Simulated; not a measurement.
# From PBE to G0W0: SiC (P6_3mc)

Aim: the quasiparticle gap of SiC (P6_3mc), starting from PBE.

Main program and level: unnamed code; PBE, then G0W0 on it, plane waves, PAW.

**The experiments to reproduce.**

- Gap 3.2 eV: experimental band gap quoted from earlier work; bulk crystal (quoted in “Local vibrational modes of Si vacancy spin qubits in SiC”, 2020, arxiv:2002.00067).

- Gap 3.285 eV: band gap at low temperature, quoted from earlier experiments; bulk crystal (quoted in “Excitation properties of the divacancy in 4H-SiC”, 2018, arxiv:1804.01167).

- Gap 3.26 eV: band gap at cryogenic temperature; bulk crystal (literature value) (quoted in “Silicon carbide diodes for neutron detection”, 2020, arxiv:2009.14696).

Report form: the programs' logs are mostly left out.

In doubt: masses and optical values from hybrid runs of this build are listed as unsure (in some of the runs), which bears on the screening that GW takes from such a start.

**1. The structure**

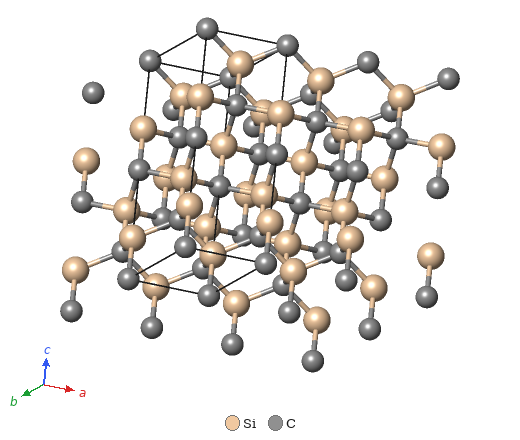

The cell as given, from a free direction (silicon light orange, carbon grey). 3×2×1 cells are drawn. Bonds to atoms that aren't drawn are left out. Some periodic images of atoms are drawn too.

The cell and positions are those that the Materials Project relaxed with its own functionals (PBE, PBE+U or r2SCAN), kept fixed. The default PAW set here is soft_2. Its files were made with PBE.

**2. Bands along the symmetry lines**

Levels along a band path and on the mesh show where this functional puts the band edges.

This step: DFT, PBE, plane waves, PAW.

The input, input.yaml:

```yaml
crystal:
  lattice:
    - [3.0756941497, 0.0, 0.0]
    - [-1.5378470748, 2.6636292679, 0.0]
    - [0.0, 0.0, 10.07064648]
  atoms:
    - { symbol: Si, position: [0.66666667, 0.33333333, 0.93784198] }
    - { symbol: Si, position: [0.33333333, 0.66666667, 0.43784198] }
    - { symbol: Si, position: [0.0, 0.0, 0.68789438] }
    - { symbol: Si, position: [0.0, 0.0, 0.18789438] }
    - { symbol: C, position: [0.66666667, 0.33333333, 0.74980259] }
    - { symbol: C, position: [0.33333333, 0.66666667, 0.24980259] }
    - { symbol: C, position: [0.0, 0.0, 0.50046005] }
    - { symbol: C, position: [0.0, 0.0, 0.00046005] }
kpoints:
  mp_grid: { grid: [12, 12, 2] }
  band_path:
    path:
      - [[0.0, 0.0, 0.0], [0.5, 0.0, 0.0], [0.33333333, 0.33333333, 0.0], [0.0, 0.0, 0.0], [0.0, 0.0, 0.5], [0.5, 0.0, 0.5], [0.33333333, 0.33333333, 0.5], [0.0, 0.0, 0.5]]
      - [[0.5, 0.0, 0.5], [0.5, 0.0, 0.0]]
      - [[0.33333333, 0.33333333, 0.5], [0.33333333, 0.33333333, 0.0]]
    npoints: 10
hamiltonian:
  xc: pbe
scf:
  occupations: { method: fermi_dirac, width: 0.02 }
  n_extra_bands: 6
output:
  eigenvalues: true
  write_density: true
  write_potential: true
  elf: true
  volumetric_format: npy
```

Command:

```
dft run input.yaml --threads 3 --pin off --max-ram 92160MiB --backend cuda --events-out ev --progress --plain --runs-dir out --devices 1 --max-vram 13GiB
```

Wall time 8.6 s (1 × NVIDIA H100 80GB HBM3 (shared by 6 runs) with 3 threads of AMD EPYC 7R13 (Zen 3), shared host); peak memory 0.91 GiB; 7.4 s of CPU time.

This step gave:

* filled bands: 16
* gap: 2.227 eV
* valence top at: Γ
* conduction bottom at: M
* least direct gap: 3.350 eV

Over mesh and path the gap is 2.227 eV, from k = Γ to k = (0.500, 0.000, 0.000). The least direct gap found is 3.350 eV, at k = (0.500, 0.000, 0.000).

Electronic bands along the path, in eV, zero at the top of the highest nominally filled band:

```
    point  band 13  band 14  band 15  band 16  band 17  band 18  band 19  band 20
        Γ    -0.58    -0.05     0.00     0.00     5.11     5.69     6.30     6.33
        M    -2.36    -2.22    -1.58    -1.12     2.23     2.36     4.23     4.76
        K    -4.00    -2.87    -2.87    -1.67     3.98     3.98     5.19     5.60
        Γ    -0.58    -0.05     0.00     0.00     5.11     5.69     6.30     6.33
        A    -0.21    -0.21    -0.21    -0.21     5.32     5.32     6.78     6.78
        L    -2.50    -2.50    -1.55    -1.55     2.64     2.64     4.22     4.22
        H    -2.75    -2.75    -2.45    -2.45     3.24     3.24     6.69     6.69
        A    -0.21    -0.21    -0.21    -0.21     5.32     5.32     6.78     6.78
jump to L    -2.50    -2.50    -1.55    -1.55     2.64     2.64     4.22     4.22
        M    -2.36    -2.22    -1.58    -1.12     2.23     2.36     4.23     4.76
jump to H    -2.75    -2.75    -2.45    -2.45     3.24     3.24     6.69     6.69
        K    -4.00    -2.87    -2.87    -1.67     3.98     3.98     5.19     5.60
```

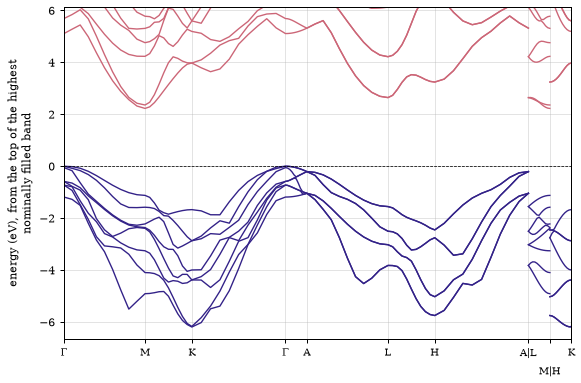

Electronic bands along the path; lines of filled and empty bands in two colours.

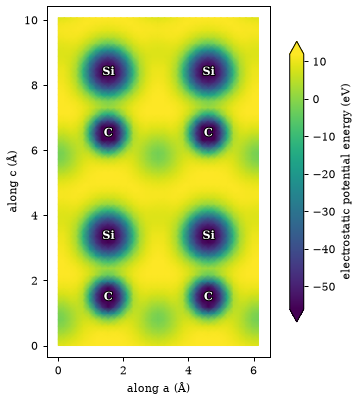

Electrostatic potential energy in the ac plane at fractional y = 0.000, with atoms of Si and C within 0.2 Å of it. With pseudopotentials it is smooth inside the atoms' cores, unlike the true potential. The map starts off the cell's origin, so that atoms lie inside it.

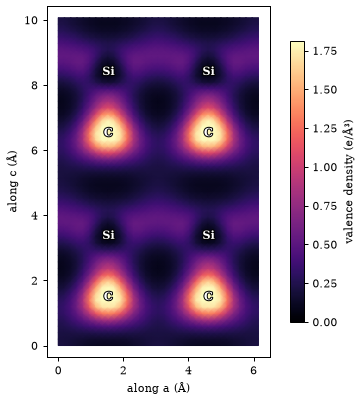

Valence density in the ac plane at fractional y = 0.000, with atoms of Si and C within 0.2 Å of it. It is the smooth field of the valence electrons, not physical close to the nuclei. The map starts off the cell's origin, so that atoms lie inside it.

**3. The quasiparticle correction**

G0W0 replaces the xc potential by a self-energy built once from the orbitals of the start. Levels are corrected in the window of bands that the input names, at points of the mesh.

This step: G0W0 on PBE, plane waves, PAW.

input.yaml, the sections that differ from step 2:

```yaml
kpoints:
  mp_grid: { grid: [6, 6, 2] }
scf:
  occupations: { method: fixed }
gw:
  n_empty_bands: 529
  ecut_chi: 200.0
  qp_bands: [v2, c2]
  qp_kpoints: band_edges
  screening: { model: contour_deformation }
# crystal, hamiltonian: as in step 2
# output: removed
```

Run time: 61 s. Hardware: 1 × NVIDIA H100 80GB HBM3 (shared by 6 runs) with 3 threads; peak memory 1.9 GiB; 1.8 min of CPU time.

Numbers from this step:

```yaml
bands_summed: 545
rpa_eps_infinity_on_this_mesh_eigenvalues: 6.934, 7.013, 7.013
plane_waves_in_the_screening_matrix: 527
q_points_in_the_mesh: 72
g0w0_gap_over_the_corrected_points: 3.136 eV
k_of_the_valence_top: 0, 0, 0
k_of_the_conduction_bottom: 0, -0.5, 0
starting_gap_on_the_mesh: 2.224 eV
z_at_the_valence_top: 0.7883
z_at_the_conduction_bottom: 0.8147
least_direct_g0w0_gap_over_the_corrected_points: 4.340 eV
```

Over 10 of 14 irreducible mesh points the G0W0 gap is 3.136 eV, from k = Γ to k = (0.000, -0.500, 0.000). The PBE gap of this run on the mesh is 2.224 eV. The two states that bound the G0W0 gap lie that far apart at the start, so the correction of the gap is 3.136 − 2.224 = +0.912 eV. The start of this run differs from the step before in mesh (12×12×2 and 6×6×2).

Labels follow the order of the start: v1 is the top filled band, c1 the lowest empty one; levels that stay degenerate share a row, the window can cut a multiplet, doubted levels are not marked in this list, bands outside the window were not corrected, and the list may be a part of the corrected levels. Levels before and after the correction, in eV, zero at the valence-band top of each column:

```
           conduction bottom  valence top
Kohn-Sham               2.22         0.00
     G0W0               3.14         0.00
```

```
                   level  occupation  energy (eV)
Kohn-Sham        Γ v2-v1           2        0.000
Kohn-Sham           Γ c1           0        5.108
Kohn-Sham           Γ c2           0        5.687
Kohn-Sham  (0 -0.5 0) v2           2       -1.579
Kohn-Sham  (0 -0.5 0) v1           2       -1.123
Kohn-Sham  (0 -0.5 0) c1           0        2.224
Kohn-Sham  (0 -0.5 0) c2           0        2.356
     G0W0        Γ v2-v1           2        0.000
     G0W0           Γ c1           0        6.241
     G0W0           Γ c2           0        6.845
     G0W0  (0 -0.5 0) v2           2       -1.676
     G0W0  (0 -0.5 0) v1           2       -1.204
     G0W0  (0 -0.5 0) c1           0        3.136
     G0W0  (0 -0.5 0) c2           0        3.289
```

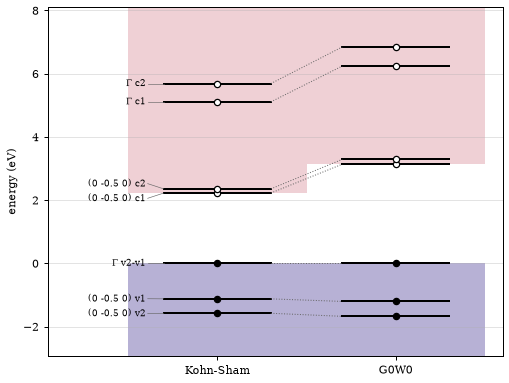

Levels before and after the correction. Shaded: valence and conduction bands. Filled marks are occupied levels, open marks empty ones.

The parts of the quasiparticle energy for the two states that bound the G0W0 gap, in eV on the run's own scale (QP = start + Σx + Σc − Vxc, with Σc at the quasiparticle energy):

```
             edge                       k  band   start       Σx      Σc      Vxc      Z      QP
      valence top                       Γ    15   9.592  −18.359   1.864  −15.770  0.788   8.866
conduction bottom  (0.000, -0.500, 0.000)    17  11.816   −7.428  −4.174  −11.788  0.815  12.002
```

**4. Side by side**

Each gap is the least one over the points named; times are wall times on shared hosts, not benchmarks. A G0W0 time includes the run's own self-consistent start. Rows marked * are further runs, not shown as steps, whose inputs differ from the G0W0 step on the same start in the columns given; solver thresholds can differ too. Symmetry makes (0.500, 0.000, 0.000) and (0.000, -0.500, 0.000) one point.

```
    level     mesh       files, cutoff    bands summed, screening                            points  gap (eV)  valence top       conduction bottom  least direct gap (eV)   time
      PBE  12×12×2  soft_2 PAW, 420 eV                          -                     mesh and path     2.227            Γ   (0.500, 0.000, 0.000)                  3.350  8.6 s
G0W0@PBE*    6×6×2  soft_2 PAW, 420 eV                 103, 60 eV  10 of 14 irreducible mesh points     2.756            Γ  (0.000, -0.500, 0.000)                  4.026   12 s
G0W0@PBE*    6×6×2  soft_2 PAW, 420 eV                262, 120 eV  10 of 14 irreducible mesh points     3.009            Γ  (0.000, -0.500, 0.000)                  4.234   31 s
 G0W0@PBE    6×6×2  soft_2 PAW, 420 eV                545, 200 eV  10 of 14 irreducible mesh points     3.136            Γ  (0.000, -0.500, 0.000)                  4.340   61 s
G0W0@PBE*    6×6×2  soft_2 PAW, 420 eV  262, 120 eV, plasmon pole  10 of 14 irreducible mesh points     2.965            Γ  (0.000, -0.500, 0.000)                  4.198   20 s
```

Computed less measured, in eV, for the reports listed at the start; nothing is added to the computed values:

```
                       row  computed (eV)  3.2 eV (quoted 2020)  3.285 eV (quoted 2018)  3.26 eV (quoted 2020)
                  PBE, gap          2.227                −0.973                  −1.058                 −1.033
             G0W0@PBE, gap          3.136                −0.064                  −0.149                 −0.124
G0W0@PBE, least direct gap          4.340                +1.140                  +1.055                 +1.080
```

**5. What came out**

```
PBE gap over mesh and path                         : 2.227 eV, from k = Γ to k = (0.500, 0.000, 0.000)
G0W0@PBE gap over 10 of 14 irreducible mesh points : 3.136 eV, from k = Γ to k = (0.000, -0.500, 0.000)
GW settings                                        : 6×6×2 mesh, 529 empty bands, screening to 200 eV
known limits                                       : finite bands, screening cutoff and k mesh; no spin-orbit coupling in G0W0
```

Over 10 of 14 irreducible mesh points the G0W0 gap is 3.136 eV, from k = Γ to k = (0.000, -0.500, 0.000). The PBE gap of this run on the mesh is 2.224 eV. The two states that bound the G0W0 gap lie that far apart at the start, so the correction of the gap is 3.136 − 2.224 = +0.912 eV. The valence state moves by 8.866 − 9.592 = −0.726 eV and the conduction state by 12.002 − 11.816 = +0.186 eV, on the run's own scale; with 103 bands the edge states move by +0.078 and +0.609 eV, so the split between the edges depends on the bands and cutoff. Both edges that PBE shows over mesh and path lie at k points where levels were corrected. Levels at other points were not corrected, so a lower G0W0 gap elsewhere in the zone is not ruled out. From 103 bands and 60 eV to 545 bands and 200 eV the gap moves by 3.136 − 2.756 = +0.380 eV (rung by rung 2.756, 3.009, 3.136 eV); bands and screening cutoff rise together, so their parts are not told apart. A line in one over the bands through the two highest rungs gives 3.136 + (3.136 − 3.009) × 262 / (545 − 262) = 3.254 eV, and through the pair below 3.009 + (3.009 − 2.756) × 103 / (262 − 103) = 3.173 eV. The two differ by 0.081 eV, not under the 0.030 eV asked, so the law does not hold well over these rungs and the limit is not known. With the plasmon pole model in place of the contour deformation model and all else as in the G0W0@PBE row with 262 bands, the gap differs by 2.965 − 3.009 = −0.044 eV. G0W0 on other starts in this series, not shown as steps and not all at these settings: 3.399 eV on HSE06 (6×6×2, soft_2 PAW, 262 bands, 120 eV) and 3.006 eV on LDA (6×6×2, soft_2 PAW, 262 bands, 120 eV). Against experiment, G0W0@PBE at 3.136 eV lies −0.064 eV from 3.2 eV (quoted 2020), −0.149 eV from 3.285 eV (quoted 2018) and −0.124 eV from 3.26 eV (quoted 2020). The differences hold parts that these runs do not separate: finite bands, cutoffs and mesh, points of the zone that were not corrected, the start of G0W0, spin-orbit coupling missing from it, static nuclei, no electron-hole attraction, a cell that is not a measured one, and what each experiment reads as the gap. How much each gives is not known from the steps shown. The G0W0 runs are scalar-relativistic. No pair of G0W0 runs that differ in the mesh alone is shown (6×6×2 is a supercell whose nearest images lie 18 Å apart), so the error from the mesh is not known here. G0W0@PBE runs of this series with other atomic data on the same mesh, not shown as steps, give 3.017 eV (hard PAW, 820 eV, 262 bands, screening to 120 eV; the table's row with the same empty bands and screening cutoff has 3.009 eV); where bands and cutoffs differ too, the part of the files is not isolated.

[Paths, hosts, dates, memory and timing lines, banners, echoed tables and standing remarks are left out of the program output.]

[Logs are printed without paths, hosts, clocks, repeated set-up lines and the standing remarks that a program may print on its own settings, such as how far it seeks lower states.]

[Runs of the session that timed out or met a known fault of the program may be left out.]

[Cells called generated may have been cut or substituted from an entry of the Crystallography Open Database or the Materials Project.]

[Hosts, paths, dates, database ids (printed as entryN), source tags and the programs' standing remarks are cut or masked in the printed files.]

[Where an RPA ε∞ is given, it is that of the G0W0 mesh and is not shown converged in it. Names of k-points follow the symmetry that the program found, which can be lower than the space group named. Band edges on a path are those of the sampled points; other points can move an edge, and change direct to indirect where valleys lie close.]

[Hybrid gaps are those of their k-mesh and are not shown converged in it.]
